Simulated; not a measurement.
# Run report: ZnPt3, single-point calculation

The run: single-point calculation of ZnPt3 (Pm-3m, 4 atoms in the cell). Method and program: DFT PBEsol, scalar-relativistic, plane waves, PAW, no spin polarisation.

The structure derives from an entry of the Crystallography Open Database.

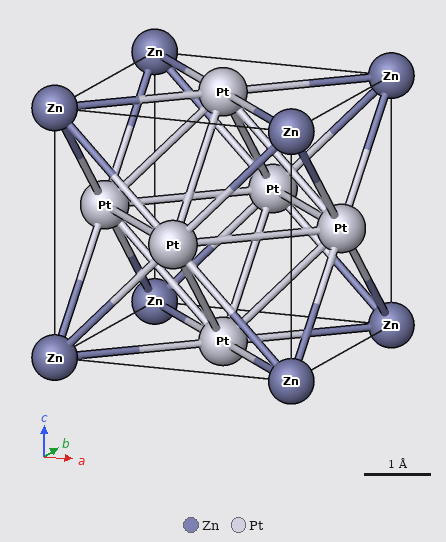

Fig. 1: The input geometry (ball-and-stick view of the cell of the calculation, seen slightly off an axis).

## Input
```yaml
crystal:
  lattice:
    - [3.893, 0.0, 0.0]
    - [0.0, 3.893, 0.0]
    - [0.0, 0.0, 3.893]
  atoms:
    - { symbol: Zn, position: [0.0, 0.0, 0.0] }
    - { symbol: Pt, position: [0.0, 0.5, 0.5] }
    - { symbol: Pt, position: [0.5, 0.0, 0.5] }
    - { symbol: Pt, position: [0.5, 0.5, 0.0] }
basis:
  ecutwfc: 420
  fft_grid_basis: typed
kpoints:
  mp_grid: { grid: [10, 10, 10] }
hamiltonian:
  xc: pbesol
  pseudopotentials: { kind: paw }
scf:
  occupations: { method: gaussian, width: 0.05 }
output:
  forces: true
  stress: true
  eigenvalues: true
  bader: true
  write_density: true
  volumetric_format: npy
```

Launched with:
```bash
dft run input.yaml --threads 1 --pin off --max-ram 2560MiB --backend cpu --events-out ev --progress --plain --runs-dir out
```

## What the program printed
```
Engine: dft, aarch64-unknown-linux-gnu
Pseudopotentials: kind: paw
Pseudopotential: Zn, paw, valence charge 12, recommended cutoff 420 eV (normal), Zn.paw
Pseudopotential: Pt, paw, valence charge 18, recommended cutoff 420 eV (normal), Pt.paw
Functional definition: PBEsol
  exchange = pbesol_x
  correlation = pbesol_c
Crystal: 4 atoms, lattice volume = 59.000 Å³
Basis set: ecut = 420 eV, 1189 PW (Γ), exchange–correlation on 54×54×54 points (8 copies of the dense FFT grid, shifted against one another)
Bands: 40, of which v1, the nominal top of the filled ones, is band 33 counted from 1 (32 counted from 0)
Symmetry: 48 space group operations
Space group: Pm-3m (ITA 221), of the structure as read, at distance tolerance 3.9e-5 Å
k-points: 56 of 1000
Non-local potential: Zn, projectors of the file, l = 0: 2, l = 1: 2, l = 2: 3, l = 3: 1
Non-local potential: Pt, projectors of the file, l = 0: 3, l = 1: 2, l = 2: 2, l = 3: 1
PAW form: soft (Blöchl's): semilocal exchange-correlation on the pseudo side does not see the compensation charge
PAW frozen core: Zn, regenerated for the run's functional, and the local potential with it (the file was generated under x = pbe(κ = 0.804, μ = 0.2195149727645171), c = pbe(β = 0.06672455060314922))
PAW frozen core: Pt, regenerated for the run's functional, and the local potential with it (the file was generated under x = pbe(κ = 0.804, μ = 0.2195149727645171), c = pbe(β = 0.06672455060314922))
PAW one-centre angular grid: Zn, 590 points (default); XC on 64 Gauss nodes
PAW one-centre angular grid: Pt, 590 points (default); XC on 64 Gauss nodes
Initial density: superposition of atomic densities (neutral atoms: chi_scale 0, normalization atom), corrected by the library's trained network
Initial wavefunctions: pseudopotential atomic-orbital guess
Functional: x = pbesol(κ = 0.804, μ = 0.12345679012345678), c = pbesol(β = 0.046)
SCF iter   1: F=—  HF=-40433.655749 eV  |F-HF|=—  |Δ(HF+E_count)|=         —  Δρ=8.51e-3  dr2=4.12e-2  ethr=1.77e-3  ⟨swp⟩=6.1  Hψ=8266  notcnv=0  defer=7
preconditioner: auto → Kerker (q_TF=auto, 2.780 Å⁻¹)  [metal: Δε(μ)=0.020 eV  Ē_g=9.660 eV  σ=0.050 eV  W_gap=0.22  n_scr=18 (ndim 8)  ℏωp=31.3 eV  f_vac=0.000  D(μ)=3.24/eV (n_scr^D=26)]
SCF iter   2: F=—  HF=-40433.648605 eV  |F-HF|=—  |Δ(HF+E_count)|=   7.14e-3  Δρ=4.03e-3  dr2=1.10e-2  ethr=6.24e-5  ⟨swp⟩=2.2  Hψ=3642  notcnv=0  defer=63
SCF iter   3: F=—  HF=-40433.646412 eV  |F-HF|=—  |Δ(HF+E_count)|=   2.19e-3  Δρ=1.64e-3  dr2=8.31e-4  ethr=1.66e-5  ⟨swp⟩=2.1  Hψ=3195  notcnv=0  defer=63
SCF iter   4: F=—  HF=-40433.645982 eV  |F-HF|=—  |Δ(HF+E_count)|=   4.30e-4  Δρ=5.50e-4  dr2=1.31e-4  ethr=1.26e-6  ⟨swp⟩=2.0  Hψ=3079  notcnv=0  defer=63
SCF iter   5: F=—  HF=-40433.645963 eV  |F-HF|=—  |Δ(HF+E_count)|=   1.83e-5  Δρ=1.22e-4  dr2=1.30e-5  ethr=1.98e-7  ⟨swp⟩=2.1  Hψ=3723  notcnv=0  defer=63
SCF iter   6: F=—  HF=-40433.645968 eV  |F-HF|=—  |Δ(HF+E_count)|=   4.33e-6  Δρ=2.51e-5  dr2=3.16e-7  ethr=1.97e-8  ⟨swp⟩=2.1  Hψ=2964  notcnv=0  defer=63
SCF iter   7: F=-40433.645968 eV  HF=-40433.645968 eV  |F-HF|=1.10e-8  |Δ(HF+E_count)|=   2.28e-8  Δρ=6.99e-6  dr2=2.29e-8  ethr=1.52e-10  ⟨swp⟩=7.4  Hψ=9235  notcnv=0
SCF 1 converged in 7 iterations: F = -40433.645968 eV  dr2 = 2.29e-8
  greatest PAW one-centre occupation: 1.000 electrons in one spin orbital (limit 2), on the Pt atom at site 3 (counted from 0), in its partial waves of l = 0
SCF converged after 7 iterations
Free energy (F): -40433.645968 eV
Harris-Foulkes:  -40433.645968 eV  (|F-HF|=1.10e-8)
Internal energy: -40433.641700 eV  (E = F + TS)
E sigma→0 (E₀):  -40433.643834 eV
Entropy (-TS):   -0.004267 eV (-1.067 meV/atom)
Fermi energy:    20.387165 eV
--- Per-component energies (eV) ---
  E_band       = -369.663267
  E_kinetic    = 2046.480682
  E_local      = -5992.574581  (includes V_loc(G=0)·N_el)
  E_nonlocal   = 1223.252154
  E_hartree    = 2292.016396
  E_xc         = -917.955443
  E_vxc        = -961.429433  (∫ρ·V_xc dr)
  E_paw        = -29739.892316  (= ΣΔE_a)
  E_vpaw       = -1269.423530  (= ΣTr[D̂ρ^β])
  E_aug_tail   = 0.000172  (compensation charges beyond the density's cutoff)
  E_ewald      = -9346.627063
  E_core_change = 1.658298  (= ΣΔE_core)
  E_smearing   = -0.004267  (= −TS)
  E_closure    = -0.000000  (closes the sum)
  Σ components = -40433.645968   (vs F -40433.645968, Δ=0.00e0)
--- Forces (eV/Å), atoms counted from 1 ---
  atom   1  Zn     0.00000000    -0.00000000     0.00000000
  atom   2  Pt     0.00000000     0.00000000     0.00000000
  atom   3  Pt    -0.00000000    -0.00000000     0.00000000
  atom   4  Pt     0.00000000     0.00000000     0.00000000
  max |Σ_I F_I| component: 8.30e-29 eV/Å
--- Stress (GPa, compression-positive) ---
       -3.282424       0.000000       0.000000
        0.000000      -3.282424       0.000000
        0.000000       0.000000      -3.282424
  P = ⅓ Tr σ = -3.2824 GPa (-32.824 kbar)
--- Band table (eV; the first three rows and the last of 56) ---
  k-point 0: bands = ["-77.9775", "-77.9404", "-77.9404", "-32.3375", "-32.3375", "-32.3375", "-32.0892", "-32.0892", "-32.0892", "-31.9888", "-31.9888", "-31.9888", "10.1876", "12.9825", "12.9825", "13.2265", "13.2265", "13.2265", "13.2604", "15.1736", "15.1736", "15.1736", "15.8623", "15.8623", "18.5874", "18.5874", "18.5874", "19.7066", "19.7066", "20.6916", "21.1519", "21.1519", "21.1519", "21.5207", "21.5207", "21.5207", "27.2691", "28.5037", "28.5037", "30.3242"]
  k-point 1: bands = ["-77.9767", "-77.9412", "-77.9404", "-32.3328", "-32.3328", "-32.3296", "-32.0905", "-32.0905", "-32.0895", "-31.9977", "-31.9922", "-31.9922", "10.3161", "13.0167", "13.0293", "13.2498", "13.2633", "13.2633", "13.3460", "15.1657", "15.2170", "15.2170", "15.7995", "15.9217", "18.4143", "18.4143", "18.5455", "19.5559", "19.7020", "20.4699", "20.4699", "20.5726", "20.9537", "21.1523", "22.3542", "22.3542", "27.2379", "28.4739", "28.7851", "30.4202"]
  k-point 2: bands = ["-77.9744", "-77.9435", "-77.9404", "-32.3200", "-32.3200", "-32.3066", "-32.0947", "-32.0947", "-32.0904", "-32.0233", "-32.0012", "-32.0012", "10.6939", "13.1028", "13.1509", "13.3131", "13.3651", "13.3651", "13.5915", "15.1432", "15.3410", "15.3410", "15.5971", "16.1065", "18.0002", "18.0002", "18.4359", "19.1031", "19.6739", "19.7437", "19.7437", "19.8265", "20.2422", "21.1532", "23.4906", "23.4906", "26.6289", "28.3939", "30.0527", "30.3675"]
  k-point 55: bands = ["-77.9527", "-77.9527", "-77.9527", "-32.4824", "-32.2648", "-32.2648", "-32.2648", "-32.0420", "-32.0420", "-31.9699", "-31.9699", "-31.9699", "12.8745", "12.8745", "12.8745", "13.0265", "13.7880", "13.7880", "14.8207", "14.8207", "14.8207", "16.6600", "16.6600", "16.6600", "18.4477", "18.4477", "18.4477", "19.1357", "19.1357", "19.2013", "19.2013", "19.2013", "20.0594", "20.6985", "20.6985", "20.6985", "24.7567", "25.4482", "25.4482", "25.4482"]
--- Bader charges: 4 sites ---
  site symbol  charge [e]  shift [e]
     0     Zn      0.7462     0.0041
     1     Pt     -0.2487     0.0014
     2     Pt     -0.2488     0.0014
     3     Pt     -0.2488     0.0014
  estimated error of the sums over rays = 2.8e-4 e
```

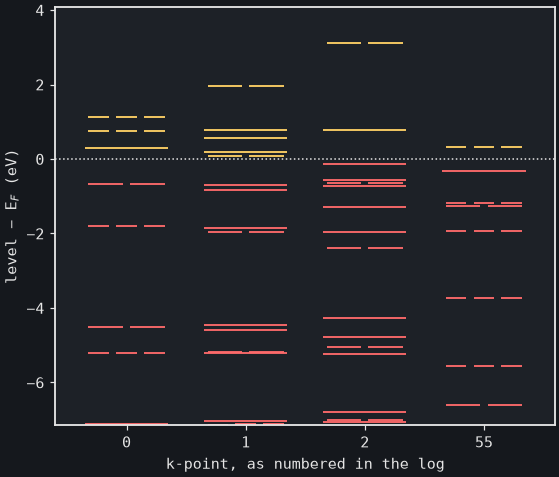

Fig. 2: Kohn–Sham levels near the Fermi level (dotted) at the few k-points that the log prints; levels within 0.02 eV of each other stand side by side. The system is metallic on the full mesh.

## Summary

- outcome: converged
- space group (tolerance 0.01 Å): Pm-3m (221)
- electrons treated: 66
- free energy: −40433.6460 eV
- Fermi energy: 20.387 eV
- gap on the k-point mesh: none (metallic)
- pressure: −3.28 GPa
- largest force (length of the vector): under 0.001 eV/Å
- hardware: 1 thread of Arm Neoverse N1, 98 GiB of memory available, shared host
- wall time: 42 s
- peak memory: 0.37 GiB

## Notes

Spin–orbit coupling is left out, which matters for Pt.
